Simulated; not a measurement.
Input

```
crystal:
  lattice:
    - [-0.0576106954, 2.8805347716, 2.8517294239]
    - [2.8805347716, -0.0576106954, 2.8517294239]
    - [2.8229240762, 2.8229240762, 0.0]
  atoms:
    - { symbol: Ge, position: [0.5, 0.5, 0.5] }
    - { symbol: Ge, position: [0.75, 0.75, 0.75] }
basis:
  ecutwfc: 420
kpoints:
  mp_grid: { grid: [14, 14, 14] }
hamiltonian:
  xc: pbe
scf:
  occupations: { method: gaussian, width: 0.15 }
output:
  forces: true
  stress: true
  eigenvalues: true
  write_density: true
  write_potential: true
  elf: true
  volumetric_format: npy
```

Launched as:

```sh
dft run input.yaml --threads 1 --pin off --max-ram 2048MiB --backend cpu --events-out ev --progress --plain --runs-dir out
```

Below, planes, directions and counts refer to the conventional cell (a = 3.99 Å, b = 4.16 Å, c = 5.70 Å, α = 90.00°, β = 90.00°, γ = 90.00°).

Space group Imma; changed on purpose from its base cell (engineering shear strain xy -0.0400, normal strain along z -0.0100); not relaxed (largest force 0.3 eV/Å).

All numbers below come from an electronic-structure code, DFT PBE, scalar-relativistic, plane waves, PAW.

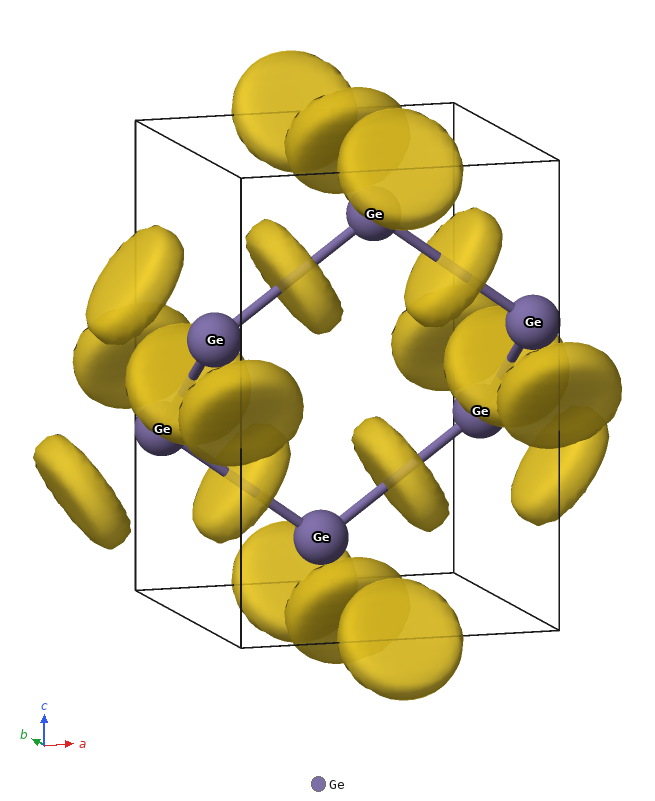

Ge. Isosurface of the ELF at 0.6 (yellow), seen slightly off an axis. Only the valence region is drawn (cores and ρ < 0.01 e/Å³ removed). Sticks mark near contacts.

In a PAW calculation such maps are meaningful between the atoms, not at the nuclei.

**Describe the localisation domains.**

At this value the surface marks out eight regions between bonded Ge–Ge atoms, counted in one cell of 4 atoms. Any copies at cell faces, edges or corners count once.

Values along the shortest contacts:
Ge–Ge (2.45 Å): the ELF peaks at about 0.75 between the atoms. Ge–Ge (2.52 Å): the ELF peaks at about 0.80 between the atoms.

**Metal or insulator at this level of theory?**

It is gapless in this calculation (a metal or semimetal).

The PBE single point behind this (2 atoms in its input) took 13 s of wall time on one thread of Intel Xeon 6975P-C (Granite Rapids), with a peak memory of 0.58 GiB. The host was shared with other jobs. The program was a development build.
